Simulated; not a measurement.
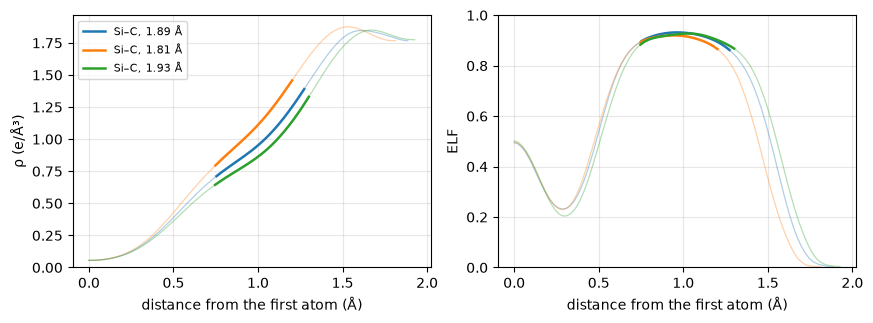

Figure 1: Si₂₇C₂₈ (cell charge −2, with a compensating background) (cell with a defect). Valence electron density and electron localisation function along straight lines between neighbouring atoms. Thin, pale parts lie inside the atomic spheres.

Level of theory: DFT PBE, scalar-relativistic, plane waves, PAW.

The density is the valence pseudo-density of a PAW calculation; it isn't the true density close to the nuclei.

**Compare the contacts.**

Si–C (1.89 Å): the density is about 0.89 e/Å³ at the midpoint; the ELF peaks at about 0.95 between the atoms.
Si–C (1.81 Å): ρ at the midpoint is about 0.99 e/Å³; the ELF peaks at about 0.90 between the atoms.
Si–C (1.93 Å): the density is about 0.83 e/Å³ at the midpoint; the ELF peaks at about 0.95 between the atoms.

Run time: the PBE relaxation behind this (55 atoms in its input) took 29 s on 8 threads of AMD EPYC 7R43 (Zen 3), with a peak memory of 4 GiB. The host was shared, so the time is rough. The program was a development build.
